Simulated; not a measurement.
# Cs2Sb: one candidate of a structure search, part 2 of 3

Where does this trial cell of Cs2Sb go when cell and atoms are let free?

DFT PBE, scalar-relativistic, plane waves, PAW. Earlier steps stand in the parts before.

## 3. Coarse relaxation

Contents of input.yaml:

```yaml
crystal:
  lattice:
    - [5.79352128, 0.0, 0.0]
    - [0.0, 5.79352128, 0.0]
    - [0.0, 0.0, 3.82027493]
  atoms:
    - { symbol: Cs, position: [0.5, 0.0, 0.5] }
    - { symbol: Cs, position: [0.0, 0.5, 0.5] }
    - { symbol: Sb, position: [0.0, 0.0, 0.0] }
basis:
  ecutwfc: 420
kpoints:
  mp_grid: { grid: [4, 4, 4] }
hamiltonian:
  xc: pbe
scf:
  occupations: { method: gaussian, width: 0.1 }
  lower_state_search: "off"
output:
  forces: true
  stress: true
  eigenvalues: true
relax:
  adjacent_minimum: "off"
  f_tol: 0.04
  max_steps: 70
  cell: { stress_tol: 0.4 }
```

Run with:

```bash
$ dft run input.yaml --threads 1 --pin off --max-ram 2048MiB --backend cpu --events-out ev --progress --plain --runs-dir out
```

Log:

```text
Warning: RAYON_NUM_THREADS=1 ignored (pool sized by the plan → 1); use --threads N
Engine: dft, aarch64-unknown-linux-gnu
Pseudopotentials: kind: paw
Pseudopotential: Cs, paw, valence charge 9, recommended cutoff 420 eV (normal), Cs.paw
Pseudopotential: Sb, paw, valence charge 15, recommended cutoff 420 eV (normal), Sb.paw
Functional definition: PBE
  parameter kappa = 0.804
  parameter beta = 0.06672455060314922
  exchange = pbe_x(kappa = kappa, mu = beta*pi^2/3)
  correlation = pbe_c(beta = beta)
Crystal: 3 atoms, lattice volume = 128.227 Å³
Basis set: ecut = 420 eV, 2521 PW (Γ), exchange–correlation on 80×80×54 points (8 copies of the dense FFT grid, shifted against one another)
Bands: 21, of which v1, the nominal top of the filled ones, is band 17 counted from 1 (16 counted from 0)
Symmetry: 16 space group operations
Space group: P4/mmm (ITA 123), of the structure as read, at distance tolerance 5.0e-5 Å
k-points: 18 of 64
Non-local potential: Cs, projectors of the file, l = 0: 3, l = 1: 2, l = 2: 2, l = 3: 2
Non-local potential: Sb, projectors of the file, l = 0: 2, l = 1: 2, l = 2: 2, l = 3: 2
PAW form: soft (Blöchl's): semilocal exchange-correlation on the pseudo side does not see the compensation charge
PAW one-centre angular grid: Cs, 194 points (default); XC on 64 Gauss nodes
PAW one-centre angular grid: Sb, 590 points (default); XC on 64 Gauss nodes
Initial density: superposition of atomic densities (neutral atoms: chi_scale 0, normalization atom), corrected by the library's trained network
Initial wavefunctions: pseudopotential atomic-orbital guess
Functional: x = pbe(κ = 0.804, μ = 0.2195149727645171), c = pbe(β = 0.06672455060314922)
SCF iter   1: F=—  HF=-17825.840041 eV  |F-HF|=—  |Δ(HF+E_count)|=         —  Δρ=4.31e-3  dr2=4.08e-2  ethr=1.77e-3  ⟨swp⟩=6.7  Hψ=1925  notcnv=0
preconditioner: auto → LDOS  [metal: Δε(μ)=0.046 eV  Ē_g=9.462 eV  σ=0.100 eV  W_gap=0.25  n_scr=22 (ndim 8)  ℏωp=14.3 eV  f_vac=0.111  D(μ)=3.36/eV (n_scr^D=22)  β→1.0]
SCF iter   2: F=—  HF=-17825.824901 eV  |F-HF|=—  |Δ(HF+E_count)|=   1.51e-2  Δρ=1.43e-3  dr2=1.58e-3  ethr=1.24e-4  ⟨swp⟩=2.4  Hψ=769  notcnv=0
SCF iter   3: F=—  HF=-17825.825874 eV  |F-HF|=—  |Δ(HF+E_count)|=   9.73e-4  Δρ=2.83e-4  dr2=1.59e-4  ethr=4.80e-6  ⟨swp⟩=2.1  Hψ=605  notcnv=0
SCF iter   4: F=—  HF=-17825.825946 eV  |F-HF|=—  |Δ(HF+E_count)|=   7.20e-5  Δρ=1.00e-4  dr2=1.40e-5  ethr=4.83e-7  ⟨swp⟩=2.1  Hψ=647  notcnv=0
SCF iter   5: F=—  HF=-17825.825942 eV  |F-HF|=—  |Δ(HF+E_count)|=   4.45e-6  Δρ=2.20e-5  dr2=1.11e-6  ethr=4.24e-8  ⟨swp⟩=2.0  Hψ=671  notcnv=0
SCF iter   6: F=-17825.825942 eV  HF=-17825.825942 eV  |F-HF|=5.35e-8  |Δ(HF+E_count)|=   3.66e-7  Δρ=5.57e-6  dr2=8.36e-8  ethr=3.03e-10  ⟨swp⟩=8.0  Hψ=2058  notcnv=0
SCF 1 converged in 6 iterations: F = -17825.825942 eV  dr2 = 8.36e-8
relax step   1: F+E_penalty+E_count = -17825.82594233 eV  Δ(F+E_penalty+E_count) = +0.000e0 eV  max|allowed force component| = 7.954e-30 eV/Å  Δτ_max = 0.0000 Å  P = +7.108 GPa  Ω = 128.227 Å³  (6 SCF iters, dr2 threshold 1.00e-7 eV, accepted)
Crystal: 3 atoms, lattice volume = 146.655 Å³
Basis set: ecut = 420 eV, 2889 PW (Γ), exchange–correlation on 80×80×54 points (8 copies of the dense FFT grid, shifted against one another)
Initial density: handed on by an earlier stage of this run
Initial wavefunctions: those handed on with the density
iter 1 solved again at ethr=3.14e-5 eV; its pass at ethr=3.10e-3 eV (dr2=1.04e-2 eV) is discarded
SCF iter   1: F=—  HF=-17826.414236 eV  |F-HF|=—  |Δ(HF+E_count)|=         —  Δρ=2.26e-3  dr2=1.16e-2  ethr=3.14e-5  ⟨swp⟩=1.4  Hψ=2559  notcnv=0
preconditioner: auto → LDOS  [metal: Δε(μ)=0.007 eV  Ē_g=9.384 eV  σ=0.100 eV  W_gap=0.04  n_scr=22 (ndim 8)  ℏωp=13.4 eV  f_vac=0.141  D(μ)=4.66/eV (n_scr^D=38)  β→1.0]
SCF iter   2: F=—  HF=-17826.411768 eV  |F-HF|=—  |Δ(HF+E_count)|=   2.47e-3  Δρ=9.90e-4  dr2=1.73e-3  ethr=3.14e-5  ⟨swp⟩=2.0  Hψ=705  notcnv=0
SCF iter   3: F=—  HF=-17826.411512 eV  |F-HF|=—  |Δ(HF+E_count)|=   2.56e-4  Δρ=3.23e-4  dr2=2.21e-4  ethr=5.24e-6  ⟨swp⟩=2.0  Hψ=675  notcnv=0
SCF iter   4: F=—  HF=-17826.411546 eV  |F-HF|=—  |Δ(HF+E_count)|=   3.40e-5  Δρ=1.02e-4  dr2=4.22e-5  ethr=6.70e-7  ⟨swp⟩=2.0  Hψ=675  notcnv=0
SCF iter   5: F=—  HF=-17826.411568 eV  |F-HF|=—  |Δ(HF+E_count)|=   2.22e-5  Δρ=4.32e-5  dr2=1.07e-5  ethr=1.28e-7  ⟨swp⟩=2.5  Hψ=550  notcnv=0
SCF iter   6: F=—  HF=-17826.411569 eV  |F-HF|=—  |Δ(HF+E_count)|=   9.62e-7  Δρ=1.68e-5  dr2=1.63e-6  ethr=3.26e-8  ⟨swp⟩=2.3  Hψ=511  notcnv=0
SCF iter   7: F=-17826.411569 eV  HF=-17826.411569 eV  |F-HF|=3.46e-8  |Δ(HF+E_count)|=   3.82e-7  Δρ=4.15e-6  dr2=5.76e-8  ethr=9.09e-10  ⟨swp⟩=7.9  Hψ=1917  notcnv=0
SCF 2 converged in 7 iterations: F = -17826.411569 eV  dr2 = 5.76e-8
relax step   2: F+E_penalty+E_count = -17826.41156903 eV  Δ(F+E_penalty+E_count) = -5.856e-1 eV  max|allowed force component| = 1.841e-29 eV/Å  Δτ_max = 0.0000 Å  P = +3.415 GPa  Ω = 146.655 Å³  energy of the carried Pulay correction = -7.678e-4 eV  (7 SCF iters, dr2 threshold 3.00e-7 eV, accepted)
Crystal: 3 atoms, lattice volume = 167.592 Å³
Basis set: ecut = 420 eV, 3297 PW (Γ), exchange–correlation on 80×80×54 points (8 copies of the dense FFT grid, shifted against one another)
iter 1 solved again at ethr=4.38e-5 eV; its pass at ethr=3.10e-3 eV (dr2=1.44e-2 eV) is discarded
SCF iter   1: F=—  HF=-17826.692614 eV  |F-HF|=—  |Δ(HF+E_count)|=         —  Δρ=2.14e-3  dr2=1.59e-2  ethr=4.38e-5  ⟨swp⟩=1.8  Hψ=2681  notcnv=0
preconditioner: auto → LDOS  [metal: Δε(μ)=0.064 eV  Ē_g=9.327 eV  σ=0.100 eV  W_gap=0.32  n_scr=30 (ndim 8)  ℏωp=12.5 eV  f_vac=0.168  D(μ)=4.97/eV (n_scr^D=38)  β→1.0]
SCF iter   2: F=—  HF=-17826.689065 eV  |F-HF|=—  |Δ(HF+E_count)|=   3.55e-3  Δρ=9.64e-4  dr2=1.80e-3  ethr=4.38e-5  ⟨swp⟩=2.0  Hψ=707  notcnv=0
SCF iter   3: F=—  HF=-17826.688967 eV  |F-HF|=—  |Δ(HF+E_count)|=   9.78e-5  Δρ=3.72e-4  dr2=3.73e-4  ethr=5.45e-6  ⟨swp⟩=2.0  Hψ=677  notcnv=0
SCF iter   4: F=—  HF=-17826.689103 eV  |F-HF|=—  |Δ(HF+E_count)|=   1.36e-4  Δρ=1.13e-4  dr2=8.45e-5  ethr=1.13e-6  ⟨swp⟩=2.0  Hψ=677  notcnv=0
SCF iter   5: F=—  HF=-17826.689219 eV  |F-HF|=—  |Δ(HF+E_count)|=   1.16e-4  Δρ=6.36e-5  dr2=3.92e-5  ethr=2.56e-7  ⟨swp⟩=2.1  Hψ=537  notcnv=0
SCF iter   6: F=—  HF=-17826.689233 eV  |F-HF|=—  |Δ(HF+E_count)|=   1.39e-5  Δρ=3.80e-5  dr2=8.44e-6  ethr=1.19e-7  ⟨swp⟩=2.1  Hψ=528  notcnv=0
SCF iter   7: F=-17826.689232 eV  HF=-17826.689232 eV  |F-HF|=4.31e-8  |Δ(HF+E_count)|=   1.50e-6  Δρ=8.32e-6  dr2=2.20e-7  ethr=9.09e-10  ⟨swp⟩=5.8  Hψ=2247  notcnv=0
SCF 3 converged in 7 iterations: F = -17826.689232 eV  dr2 = 2.20e-7
relax step   3: F+E_penalty+E_count = -17826.68923193 eV  Δ(F+E_penalty+E_count) = -2.777e-1 eV  max|allowed force component| = 1.709e-29 eV/Å  Δτ_max = 0.0000 Å  P = +1.064 GPa  Ω = 167.592 Å³  energy of the carried Pulay correction = -1.526e-3 eV  (7 SCF iters, dr2 threshold 3.00e-7 eV, accepted)
Crystal: 3 atoms, lattice volume = 179.170 Å³
Basis set: ecut = 420 eV, 3443 PW (Γ), exchange–correlation on 80×80×54 points (8 copies of the dense FFT grid, shifted against one another)
iter 1 solved again at ethr=9.45e-6 eV; its pass at ethr=3.10e-3 eV (dr2=3.12e-3 eV) is discarded
SCF iter   1: F=—  HF=-17826.733793 eV  |F-HF|=—  |Δ(HF+E_count)|=         —  Δρ=1.08e-3  dr2=5.16e-3  ethr=9.45e-6  ⟨swp⟩=2.6  Hψ=2611  notcnv=0
eigensolver tolerance schedule calibrated: the retry pair's looser diagonalisation under-reported the residual by θ = 0.40 (0.16/decade); ethr = c·dr2/N_el runs at the constant in force after the calibration composes with the one it found (an armed cap, an earlier calibration), c = 4.0e-2
preconditioner: auto → LDOS  [metal: Δε(μ)=0.021 eV  Ē_g=9.270 eV  σ=0.100 eV  W_gap=0.12  n_scr=30 (ndim 8)  ℏωp=12.1 eV  f_vac=0.176  D(μ)=4.97/eV (n_scr^D=38)  β→1.0]
SCF iter   2: F=—  HF=-17826.732932 eV  |F-HF|=—  |Δ(HF+E_count)|=   8.61e-4  Δρ=4.44e-4  dr2=4.24e-4  ethr=6.33e-6  ⟨swp⟩=2.7  Hψ=697  notcnv=0
SCF iter   3: F=—  HF=-17826.733014 eV  |F-HF|=—  |Δ(HF+E_count)|=   8.22e-5  Δρ=2.32e-4  dr2=1.39e-4  ethr=5.20e-7  ⟨swp⟩=2.3  Hψ=685  notcnv=0
SCF iter   4: F=—  HF=-17826.733077 eV  |F-HF|=—  |Δ(HF+E_count)|=   6.35e-5  Δρ=5.52e-5  dr2=1.66e-5  ethr=1.70e-7  ⟨swp⟩=2.0  Hψ=677  notcnv=0
SCF iter   5: F=—  HF=-17826.733100 eV  |F-HF|=—  |Δ(HF+E_count)|=   2.27e-5  Δρ=2.10e-5  dr2=5.23e-6  ethr=2.04e-8  ⟨swp⟩=2.1  Hψ=553  notcnv=0
SCF iter   6: F=—  HF=-17826.733103 eV  |F-HF|=—  |Δ(HF+E_count)|=   2.36e-6  Δρ=1.30e-5  dr2=1.11e-6  ethr=6.40e-9  ⟨swp⟩=2.2  Hψ=581  notcnv=0
SCF iter   7: F=-17826.733102 eV  HF=-17826.733102 eV  |F-HF|=2.20e-9  |Δ(HF+E_count)|=   1.26e-7  Δρ=2.54e-6  dr2=2.15e-8  ethr=3.68e-10  ⟨swp⟩=7.7  Hψ=1993  notcnv=0
SCF 4 converged in 7 iterations: F = -17826.733102 eV  dr2 = 2.15e-8
relax step   4: F+E_penalty+E_count = -17826.73310244 eV  Δ(F+E_penalty+E_count) = -4.387e-2 eV  max|allowed force component| = 6.968e-30 eV/Å  Δτ_max = 0.0000 Å  P = +0.189 GPa  Ω = 179.170 Å³  energy of the carried Pulay correction = -1.903e-3 eV  (7 SCF iters, dr2 threshold 3.00e-7 eV, accepted)
Basis set: ecut = 420 eV, 3443 PW (Γ), exchange–correlation on 90×90×60 points (8 copies of the dense FFT grid, shifted against one another)
Initial wavefunctions: pseudopotential atomic-orbital guess (no wavefunctions were taken with the density)
iter 1 solved again at ethr=6.95e-7 eV; its pass at ethr=3.10e-3 eV (dr2=2.29e-4 eV) is discarded
SCF iter   1: F=—  HF=-17826.746484 eV  |F-HF|=—  |Δ(HF+E_count)|=         —  Δρ=2.61e-4  dr2=3.03e-5  ethr=6.95e-7  ⟨swp⟩=3.2  Hψ=3023  notcnv=0
preconditioner: auto → LDOS  [metal: Δε(μ)=0.022 eV  Ē_g=9.254 eV  σ=0.100 eV  W_gap=0.13  n_scr=30 (ndim 8)  ℏωp=12.1 eV  f_vac=0.172  D(μ)=5.05/eV (n_scr^D=38)  β→1.0]
SCF iter   2: F=—  HF=-17826.746587 eV  |F-HF|=—  |Δ(HF+E_count)|=   1.03e-4  Δρ=8.23e-5  dr2=7.98e-6  ethr=9.18e-8  ⟨swp⟩=2.0  Hψ=679  notcnv=0
SCF iter   3: F=—  HF=-17826.746583 eV  |F-HF|=—  |Δ(HF+E_count)|=   3.92e-6  Δρ=1.81e-5  dr2=4.84e-7  ethr=2.42e-8  ⟨swp⟩=2.0  Hψ=676  notcnv=0
SCF iter   4: F=—  HF=-17826.746585 eV  |F-HF|=—  |Δ(HF+E_count)|=   1.95e-6  Δρ=4.29e-6  dr2=9.83e-8  ethr=1.47e-9  ⟨swp⟩=2.0  Hψ=677  notcnv=0
SCF iter   5: F=—  HF=-17826.746585 eV  |F-HF|=—  |Δ(HF+E_count)|=   7.06e-9  Δρ=1.52e-6  dr2=1.04e-8  ethr=2.98e-10  ⟨swp⟩=2.0  Hψ=441  notcnv=0
SCF iter   6: F=-17826.746585 eV  HF=-17826.746585 eV  |F-HF|=4.07e-10  |Δ(HF+E_count)|=   1.57e-9  Δρ=3.81e-7  dr2=2.67e-10  ethr=5.82e-12  ⟨swp⟩=6.2  Hψ=1503  notcnv=0
SCF 5 converged in 6 iterations: F = -17826.746585 eV  dr2 = 2.67e-10
relax step   5: F+E_penalty+E_count = -17826.74658504 eV  Δ(F+E_penalty+E_count) = -1.348e-2 eV  max|allowed force component| = 8.743e-30 eV/Å  Δτ_max = 0.0000 Å  P = +0.357 GPa  Ω = 179.170 Å³  stress off target by 4.16e-1 GPa  SCF on the basis re-selected at this cell (its energy is not comparable with the rows above)  (6 SCF iters)
basis re-selected at this cell: Δ(F+E_penalty+E_count) = -1.348e-2 eV, ΔP = +0.168 GPa vs the last step (what re-selecting the basis moved, of the pressure what is left beyond the Pulay correction that the steps carried, after the strain that the cell walked since its last selection, with what the two solves' SCF thresholds leave and, on support functions, any second-order correction that the steps lacked; it is no measure of the basis error at this ecutwfc). The dense FFT grid was sized anew with the basis: this SCF ran on 45×45×30 points, the steps before it on 40×40×27, so part of this shift can come from that change (see relax.cell in the input reference). This SCF's stress stands 4.16e-1 GPa from its target on what of the cell is left free (relax.cell.stress_tol is 4.00e-1 GPa) and its largest allowed force component is 8.74e-30 eV/Å (relax.f_tol is 4.00e-2 eV/Å): not within both, so this SCF does not close the relaxation
Crystal: 3 atoms, lattice volume = 184.990 Å³
Basis set: ecut = 420 eV, 3611 PW (Γ), exchange–correlation on 90×90×60 points (8 copies of the dense FFT grid, shifted against one another)
iter 1 solved again at ethr=6.35e-6 eV; its pass at ethr=3.10e-3 eV (dr2=2.10e-3 eV) is discarded
SCF iter   1: F=—  HF=-17826.754122 eV  |F-HF|=—  |Δ(HF+E_count)|=         —  Δρ=7.66e-4  dr2=2.47e-3  ethr=6.35e-6  ⟨swp⟩=2.4  Hψ=2573  notcnv=0
preconditioner: auto → LDOS  [metal: Δε(μ)=0.046 eV  Ē_g=9.253 eV  σ=0.100 eV  W_gap=0.24  n_scr=30 (ndim 8)  ℏωp=11.9 eV  f_vac=0.178  D(μ)=5.20/eV (n_scr^D=38)  β→1.0]
SCF iter   2: F=—  HF=-17826.753774 eV  |F-HF|=—  |Δ(HF+E_count)|=   3.48e-4  Δρ=3.24e-4  dr2=2.28e-4  ethr=6.35e-6  ⟨swp⟩=2.0  Hψ=667  notcnv=0
SCF iter   3: F=—  HF=-17826.753791 eV  |F-HF|=—  |Δ(HF+E_count)|=   1.69e-5  Δρ=1.13e-4  dr2=4.93e-5  ethr=6.91e-7  ⟨swp⟩=2.0  Hψ=676  notcnv=0
SCF iter   4: F=—  HF=-17826.753805 eV  |F-HF|=—  |Δ(HF+E_count)|=   1.41e-5  Δρ=5.04e-5  dr2=7.72e-6  ethr=1.49e-7  ⟨swp⟩=2.2  Hψ=658  notcnv=0
SCF iter   5: F=—  HF=-17826.753808 eV  |F-HF|=—  |Δ(HF+E_count)|=   3.20e-6  Δρ=1.32e-5  dr2=6.87e-7  ethr=2.34e-8  ⟨swp⟩=2.0  Hψ=677  notcnv=0
SCF iter   6: F=-17826.753808 eV  HF=-17826.753808 eV  |F-HF|=3.57e-8  |Δ(HF+E_count)|=   2.86e-7  Δρ=3.49e-6  dr2=1.10e-7  ethr=9.09e-10  ⟨swp⟩=7.7  Hψ=1888  notcnv=0
SCF 6 converged in 6 iterations: F = -17826.753808 eV  dr2 = 1.10e-7
relax step   6: F+E_penalty+E_count = -17826.75380810 eV  Δ(F+E_penalty+E_count) = -7.223e-3 eV  max|allowed force component| = 1.381e-29 eV/Å  Δτ_max = 0.0000 Å  P = +0.068 GPa  Ω = 184.990 Å³  energy of the carried Pulay correction = -2.070e-4 eV  (6 SCF iters, dr2 threshold 3.00e-7 eV, accepted)
iter 1 solved again at ethr=5.19e-7 eV; its pass at ethr=3.10e-3 eV (dr2=1.71e-4 eV) is discarded
SCF iter   1: F=—  HF=-17826.753975 eV  |F-HF|=—  |Δ(HF+E_count)|=         —  Δρ=1.38e-5  dr2=1.44e-7  ethr=5.19e-7  ⟨swp⟩=3.3  Hψ=3051  notcnv=0
eigensolver tolerance schedule: the retry pair's looser diagonalisation over-reported the residual by 1185.98 of it (diagonalisation noise at 0.25 of the residual, at the tolerance the schedule requests for it); recorded, not acted on — ethr = c·dr2/N_el stays at c = 1.0e-1
preconditioner: auto → LDOS  [metal: Δε(μ)=0.034 eV  Ē_g=9.246 eV  σ=0.100 eV  W_gap=0.19  n_scr=30 (ndim 8)  ℏωp=11.9 eV  f_vac=0.175  D(μ)=5.20/eV (n_scr^D=38)  β→1.0]
SCF iter   2: F=—  HF=-17826.753971 eV  |F-HF|=—  |Δ(HF+E_count)|=   3.69e-6  Δρ=3.85e-6  dr2=4.42e-8  ethr=4.37e-10  ⟨swp⟩=2.6  Hψ=706  notcnv=0
SCF iter   3: F=—  HF=-17826.753971 eV  |F-HF|=—  |Δ(HF+E_count)|=   2.58e-9  Δρ=1.81e-6  dr2=1.83e-8  ethr=1.34e-10  ⟨swp⟩=2.1  Hψ=674  notcnv=0
SCF iter   4: F=-17826.753971 eV  HF=-17826.753971 eV  |F-HF|=2.00e-10  |Δ(HF+E_count)|=   3.54e-9  Δρ=5.81e-7  dr2=8.25e-10  ethr=5.82e-12  ⟨swp⟩=5.6  Hψ=1927  notcnv=0
SCF 7 converged in 4 iterations: F = -17826.753971 eV  dr2 = 8.25e-10
relax step   7: F+E_penalty+E_count = -17826.75397090 eV  Δ(F+E_penalty+E_count) = -1.628e-4 eV  max|allowed force component| = 1.762e-29 eV/Å  Δτ_max = 0.0000 Å  P = +0.066 GPa  Ω = 184.990 Å³  stress off target by 1.01e-1 GPa  SCF on the basis re-selected at this cell (its energy is not comparable with the rows above)  (4 SCF iters)
basis re-selected at this cell: Δ(F+E_penalty+E_count) = -1.628e-4 eV, ΔP = -0.002 GPa vs the last step (what re-selecting the basis moved, of the pressure what is left beyond the Pulay correction that the steps carried, after the strain that the cell walked since its last selection, with what the two solves' SCF thresholds leave and, on support functions, any second-order correction that the steps lacked; it is no measure of the basis error at this ecutwfc). This SCF's stress stands 1.01e-1 GPa from its target on what of the cell is left free (relax.cell.stress_tol is 4.00e-1 GPa) and its largest allowed force component is 1.76e-29 eV/Å (relax.f_tol is 4.00e-2 eV/Å): within both
SCF converged after 4 iterations
Free energy (F): -17826.753971 eV
Harris-Foulkes:  -17826.753971 eV  (|F-HF|=2.00e-10)
Internal energy: -17826.727958 eV  (E = F + TS)
E sigma→0 (E₀):  -17826.740964 eV
Entropy (-TS):   -0.026013 eV (-8.671 meV/atom)
Fermi energy:    4.120974 eV
--- Per-component energies (eV) ---
  E_band       = -358.555934
  E_kinetic    = 491.206029
  E_local      = -3026.576606  (includes V_loc(G=0)·N_el)
  E_nonlocal   = 422.544496
  E_hartree    = 1319.647627
  E_xc         = -486.407340
  E_vxc        = -348.299773  (∫ρ·V_xc dr)
  E_paw        = -14709.167714  (= ΣΔE_a)
  E_vpaw       = -536.724780  (= ΣTr[D̂ρ^β])
  E_aug_tail   = -0.000004  (compensation charges beyond the density's cutoff)
  E_ewald      = -1837.974445
  E_smearing   = -0.026013  (= −TS)
  E_closure    = 0.000000  (closes the sum)
  Σ components = -17826.753971   (vs F -17826.753971, Δ=0.00e0)
--- Forces (eV/Å), atoms counted from 1 ---
  atom   1  Cs    -0.00000000    -0.00000000    -0.00000000
  atom   2  Cs    -0.00000000     0.00000000     0.00000000
  atom   3  Sb     0.00000000     0.00000000     0.00000000
  max |Σ_I F_I| component: 2.17e-29 eV/Å
--- Stress (GPa, compression-positive) ---
        0.101020       0.000000      -0.000000
        0.000000       0.101020       0.000000
       -0.000000       0.000000      -0.004148
  P = ⅓ Tr σ = 0.0660 GPa (0.660 kbar)
--- Band table (eV; the first three rows and the last of 18) ---
  k-point 0: bands = ["-23.4644", "-23.4368", "-23.4368", "-23.3382", "-23.3334", "-18.3697", "-18.3283", "-5.4602", "-5.4602", "-5.0391", "-5.0391", "-4.9561", "-4.8856", "-3.6225", "4.1210", "4.1210", "4.2414", "5.4962", "6.3440", "6.5523", "6.5586"]
  k-point 1: bands = ["-23.4626", "-23.4372", "-23.4372", "-23.3381", "-23.3333", "-18.3503", "-18.3102", "-5.4172", "-5.4172", "-5.3381", "-5.1538", "-4.9966", "-4.9966", "-3.2808", "3.6091", "3.7812", "3.7812", "4.8576", "6.6915", "7.4272", "7.9243"]
  k-point 2: bands = ["-23.4608", "-23.4377", "-23.4377", "-23.3381", "-23.3333", "-18.3307", "-18.2920", "-5.6443", "-5.4005", "-5.3738", "-5.3738", "-4.9521", "-4.9521", "-2.9546", "2.5186", "3.4580", "3.4580", "5.7990", "6.9860", "7.2245", "7.5052"]
  k-point 17: bands = ["-23.4608", "-23.4377", "-23.4377", "-23.3380", "-23.3333", "-18.3107", "-18.3107", "-5.5047", "-5.4713", "-5.4713", "-5.2529", "-5.1402", "-4.8259", "-3.2675", "3.4726", "4.2697", "4.2697", "5.2206", "6.5923", "6.5923", "7.9091"]
--- Relaxed structure (5 steps of the walk, 5 accepted, 2 SCFs on fresh bases) ---
  F+E_penalty+E_count = -17826.75397090 eV   max|allowed force component| = 1.762e-29 eV/Å   (the final SCF, on the basis selected at the relaxed cell)
  cell:  # Å, volume = 184.9898 Å³
    - [6.51738084655789, 2.212703120398987e-34, 0.0]
    - [2.212703120398987e-34, 6.51738084655789, 0.0]
    - [0.0, 0.0, 4.355134283422046]
  atoms:
    - { symbol: Cs, position: [0.49999999999999994, 1.8006528375257003e-35, 0.5] }
    - { symbol: Cs, position: [7.964426012132905e-35, 0.49999999999999994, 0.5] }
    - { symbol: Sb, position: [1.6794550503845473e-35, -1.2639197801863087e-35, 0.0] }
```

It took 31 s on 1 thread of Arm Neoverse V1, shared host; peak memory 0.42 GiB.

Step by step:

```csv
step,E - E(step 1) (eV/cell),largest force component (eV/Å),pressure (GPa),volume (Å³)
1,0.0000,0.0000,7.11,128.23
2,-0.5856,0.0000,3.41,146.65
3,-0.8633,0.0000,1.06,167.59
4,-0.9072,0.0000,0.19,179.17
5,-0.9206,0.0000,0.36,179.17
6,-0.9279,0.0000,0.07,184.99
7,-0.9280,0.0000,0.07,184.99
```

Step 1 is the start. Steps 5, 7 each repeat the geometry before them on a plane-wave basis chosen anew, so the energy can jump there without any move.

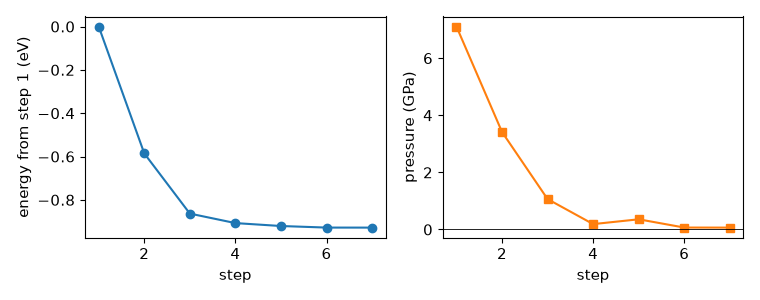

Energy and pressure along the relaxation.

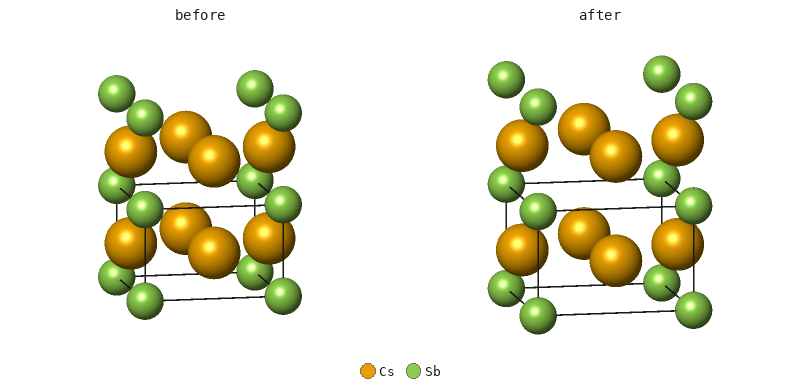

The structure before (left) and after (right) the relaxation, drawn at the same scale.

|  | before | after | change |
| --- | --- | --- | --- |
| a (Å) | 5.794 | 6.517 | +12.5 % |
| b (Å) | 5.794 | 6.517 | +12.5 % |
| c (Å) | 3.820 | 4.355 | +14.0 % |
| volume (Å³/atom) | 42.74 | 61.66 | +44.3 % |
| shortest distance (Å) | 3.470 | 3.919 | +13.0 % |
| space group (0.01 Å) | P4/mmm | P4/mmm | same |

Forces and stress were held to the start's 16 operations: a distortion of lower symmetry was not tested.

[end of part 2 of 3]
